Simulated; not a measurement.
# H_i (bond centre, by O) in LiTaO3 (R3c), charge −1, part 3 of 3

How does the lattice of LiTaO3 (R3c) respond to H_i (bond centre, by O) at charge −1, and which states lie at the filling edge? The model is a cell of 80 host atoms with 1 H put in.

Plane-wave PAW DFT, PBEsol; relaxation and single points of a defect supercell at fixed charge in a uniform background.

So far: Starting point; Relaxing the atoms, PBEsol; Relaxation.

### 4. Single point on the relaxed structure

Level of this step: plane-wave PAW DFT, PBEsol; single point of a charged defect supercell on the structure relaxed with PBEsol.

The relaxed structure is kept and the sampling changed to a 2×2×2 shifted mesh. This run also reports how far each state near the gap is spread.

The sampling is now a 2×2×2 shifted mesh.

qm1.point/input.yaml

```yaml
crystal:
  checkpoint: "../qm1.relax_smeared.run"
  host: checkpoint
total_charge: -1
basis:
  ecutwfc: 420
  xc_grid: 2
hamiltonian:
  xc: pbesol
kpoints:
  mp_grid: { grid: [2, 2, 2], shift: [0.5, 0.5, 0.5] }
scf:
  occupations: { method: fermi_dirac, width: 0.01 }
  max_iter: 80
output:
  forces: true
  eigenvalues: true
  charged_corrections:
    epsilon: [5.06, 5.06, 5.17]
    static_epsilon: [42.66, 42.66, 37.55]
    defect_position: [0.591548, 0.430982, 0.528446]
  eigenstates: { localisation: true }
  populations: true
  band_densities: [{ bands: [v1, v1] }, { bands: [c1, c1] }]
  write_density: true
  write_potential: true
  volumetric_format: npy
checkpoint:
  read: "../qm1.relax_smeared.run"
  write: "../qm1.point.run"
  compress: false
  write_wavefunctions: false
  write_every: 100000
```

Started as:

```console
dft run input.yaml --threads 4 --pin off --max-ram 7536MiB --backend cpu --events-out ev --progress --plain --runs-dir out
```

Numbers of over 12 decimals in the logs are rounded to 6 here.

The program printed:

```text
[...]
crystal.checkpoint: the structure is that of <dir>, a `relax` run, at its step 19: its result, under pbesol at a charge of -1 e; 81 atoms read, 0 with a starting moment; crystal.structure_sha256 for this input is
[...]
Crystal: 81 atoms, lattice volume = 840.170 Å³
Basis set: ecut = 420 eV, 16399 PW (Γ), exchange–correlation on 150×150×150 points (8 copies of the dense FFT grid, shifted against one another)
Bands: 354, of which v1, the nominal top of the filled ones, is band 273 counted from 1 (272 counted from 0)
Symmetry: 1 space group operations
[...]
k-points: 4 of 8 (time reversal used)
[...]
Stability of the state it starts from, as read at its close in the unpolarized treatment: not read negative (Ritz values of 1 − χ₀K, real part plus size of imaginary part, from 1.3 to 3.5, by its mixing steps under no symmetry)
[...]
SCF iter  16: F=-187173.374467 eV  HF=-187173.374467 eV  |F-HF|=6.80e-8  |Δ(HF+E_count)|=   1.81e-8  Δρ=2.15e-6  dr2=7.88e-8  ethr=1.83e-11  ⟨swp⟩=9.5  Hψ=8061  notcnv=0
SCF 1 converged in 16 iterations: F = -187173.374467 eV  dr2 = 7.88e-8
[...]
SCF converged after 16 iterations
Free energy (F): -187173.374467 eV
[...]
Internal energy: -187173.362876 eV  (E = F + TS)
E sigma→0 (E₀):  -187173.368671 eV
Entropy (-TS):   -0.011591 eV (-0.143 meV/atom)
Fermi energy:    11.605056 eV
[...]
--- Forces (eV/Å), atoms counted from 1 ---
  atom   1  Li     0.00532434     0.00819207     0.00553566
  atom   2  Li     0.00617572    -0.00501537     0.00347341
  atom   3  Ta     0.12215151    -0.00441779    -0.03115678
  [... 11 atoms left out ...]
  atom  15  O     -0.02481609     0.06939031     0.03252733
  [... 21 atoms left out ...]
  atom  37  O     -0.04243821     0.01296636     0.00965745
  [... 4 atoms left out ...]
  atom  42  Li    -0.00141124     0.00914207     0.00779615
  [... 6 atoms left out ...]
  atom  49  O      0.01776132    -0.01338560     0.00359018
  [... 1 atom left out ...]
  atom  51  Li    -0.00410170    -0.00902187     0.00910257
  [... 2 atoms left out ...]
  atom  54  Ta    -0.06856495    -0.05342769     0.00540619
  [... 1 atom left out ...]
  atom  56  O     -0.05752723    -0.01625050     0.00589147
  [... 11 atoms left out ...]
  atom  68  O     -0.02391920     0.00043471    -0.01652984
  [... 12 atoms left out ...]
  atom  81  H      0.00281905     0.00661763    -0.01785916
  max |Σ_I F_I| component: 3.60e-5 eV/Å
[...]
F Makov-Payne    = n/a  (the rows are of the electrons' constant alone; dft place-levels tells what screens the charge)
[...]
--- Band table (eV) ---
[...]
[... further k-points left out ...]
--- Löwdin populations: 81 sites ---
  site symbol       q [e]
     0     Li      2.2811
     1     Li      2.2797
     2     Ta     11.4123
  [... 11 atoms left out ...]
    14      O      6.7531
  [... 21 atoms left out ...]
    36      O      6.7416
  [... 4 atoms left out ...]
    41     Li      2.2828
  [... 6 atoms left out ...]
    48      O      6.7472
  [... 1 atom left out ...]
    50     Li      2.2764
  [... 2 atoms left out ...]
    53     Ta     11.3965
  [... 1 atom left out ...]
    55      O      6.7422
  [... 11 atoms left out ...]
    67      O      6.7364
  [... 12 atoms left out ...]
    80      H      0.6599
  spilling = 0.005335 (of n_electrons = 546.000000)
--- Band densities, each state counted as filled ---
  window                                       electrons  max residual (eV)  cut levels
  bands: [v1, v1]                               2.000000             5.0e-9           0
  bands: [c1, c1]                               2.000000             3.3e-5           0
```

It took 2.6 min on 4 threads of Arm Neoverse V1, shared host; peak memory 5 GiB; 10 min of CPU time.

The column dr2 measures how far the density is from self-consistency, as an energy; F and HF (Harris–Foulkes) agree once it is small.

Under PBEsol at a 2×2×2 shifted mesh the largest force component on this structure is 0.14 eV/Å, so it isn't at rest in these settings.

States next to the filling edge at the first k-point, on the run's own zero (eigenstates.tsv). The participation number counts the atoms that a state is spread over, of 81; bands count from 0.

```csv
spin,band,energy (eV),occupation,participation,largest share on,share
both,268,7.542,2.00,41.7,O28,0.05
both,269,7.576,2.00,35.7,O57,0.06
both,270,7.651,2.00,38.7,O57,0.05
both,271,7.669,2.00,41.4,O75,0.05
both,272,11.528,2.00,24.3,Ta24,0.08
both,273,11.592,1.58,24.6,Ta24,0.07
both,274,11.628,0.18,27.1,Ta13,0.07
both,275,11.660,0.01,30.4,Ta23,0.06
both,276,11.688,0.00,26.5,Ta53,0.08
both,277,11.827,0.00,30.1,Ta53,0.06
both,278,12.099,0.00,33.6,Ta54,0.08
```

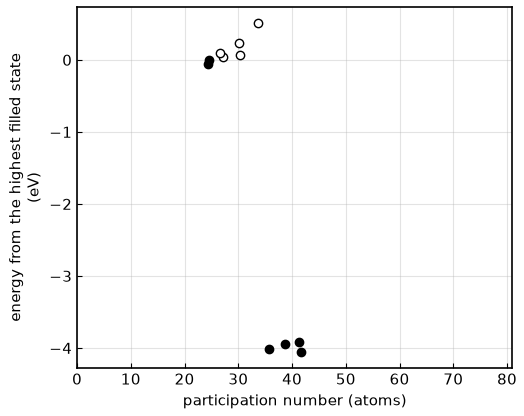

States next to the filling edge at the first k-point: energy against spread. Filled marks are occupied, open marks empty.

Valence electrons by atom (Löwdin), nearest atoms first, with the excess over far atoms of the same element, which can also hold differences between inequivalent host sites (the log counts sites from 0):

```csv
atom,distance from the centre (Å),electrons,excess
O56,1.00,6.742,0.001
Ta3,1.15,11.412,0.022
H81,1.63,0.660,-
O68,2.23,6.736,-0.005
O37,2.24,6.742,0.001
O15,2.25,6.753,0.012
O49,2.26,6.747,0.006
Li51,2.66,2.276,-0.004
```

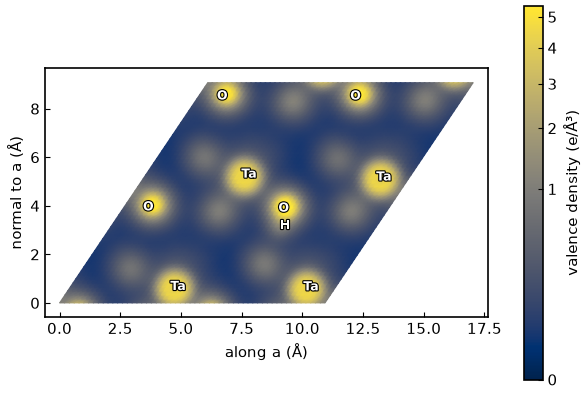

Valence density in the ab plane at fractional z = 0.528, through the centre, with atoms of Ta and O and H within 0.45 Å of it. It is the smooth field of the valence electrons, not physical close to the nuclei. The colour scale is stretched toward low values.

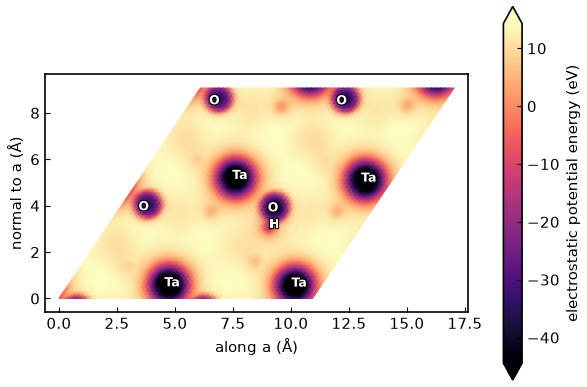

Electrostatic potential energy in the ab plane at fractional z = 0.528, through the centre, with atoms of Ta and O and H within 0.45 Å of it. With pseudopotentials it is smooth inside the atoms' cores, unlike the true potential.

From the caveats of place-levels on the PBEsol run of this state at a 2×2×2 shifted mesh, each cut to its opening words:

- charge −1: it parts from the run at its places by a charge that spreads by about 4 Å along one vector (1.5 Å or more is wide), by its potential at epsilon [5.06, 5.06, [...]
- charge −1: a band-filling correction moves a carrier to the host's band edge, which changes its energy by -0.037 eV
- charge −1: its sublattices stand up to 0.0378 Å off the host's, which by the two runs' forces adds about -0.07 eV to its energy against the host's, and moves the band [...]
- charge −1: its displacements don't fall off away from the defect: farther atoms stand 0.046 Å off the host's places

### 5. Results

* charge: −1
* total moment: none, the run has no spin polarisation
* energy gained in the first finished relaxation of this state as set up: 16.45 eV, from the start as set up
* largest displacement from the places given at the start: 1.63 Å
* neighbours of H81: O 1.01, O 1.65, Li 2.04, Li 2.18, O 2.39, O 2.43 Å
* states at the filling edge: filled in part

What this shows: At charge −1 the cell relaxes by 16.45 eV from its start (a figure that depends in part on that start) in its first finished relaxation; after the last one (PBEsol) atoms stand up to 1.63 Å from the places given at the start. place-levels (PBEsol) holds charge −1 at 0 μB (lowest) and 2 μB (0.11 eV over the lowest), and puts (0/−1) at 3.85 eV (with band filling) above the valence top, with a gap of 3.85 eV. The energy fell by 16.455 eV from the randomly displaced start; against the sites as typed, H81 ends farthest off, by 1.63 Å, once the mean shift is taken out. H81 ends 1.63 Å from where it was put, so the defect's name tells the start alone. Against a neutral run at the same places, place-levels reads the difference in charge as wide (3.95 Å where it is widest against the cell, wide from 1.47 Å); the carrier so read can be that of either run. Under PBEsol at a 2×2×2 shifted mesh, some levels at the filling edge are filled in part, under a smearing of 0.01 eV. Under PBEsol at a 2×2×2 shifted mesh, the place-levels run that reads this state adds a band-filling term of -0.04 eV, which it does where it finds carriers beyond a band edge of the host. Fixed occupations did not converge here, and a width of 0.01 eV did. What this leaves open: PBEsol makes the gap too small and tends to spread out bound carriers; spin–orbit coupling, which can matter with heavy atoms, is left out; force components of up to 0.14 eV/Å remain in a run at the final settings.

[Logs are printed without paths, hosts, clocks, repeated set-up lines and the standing remarks that a program may print on its own settings, such as how far it seeks lower states.]

[Hosts, paths, dates, database ids (printed as entryN), source tags and the programs' standing remarks are cut or masked in the printed files.]

[A defect's name tells the site on which it was built; relaxed atoms can leave that site.]

[For some hosts the program warned that the k-mesh of the response run may be too coarse for force constants and the static dielectric constant; such warnings are not shown here.]
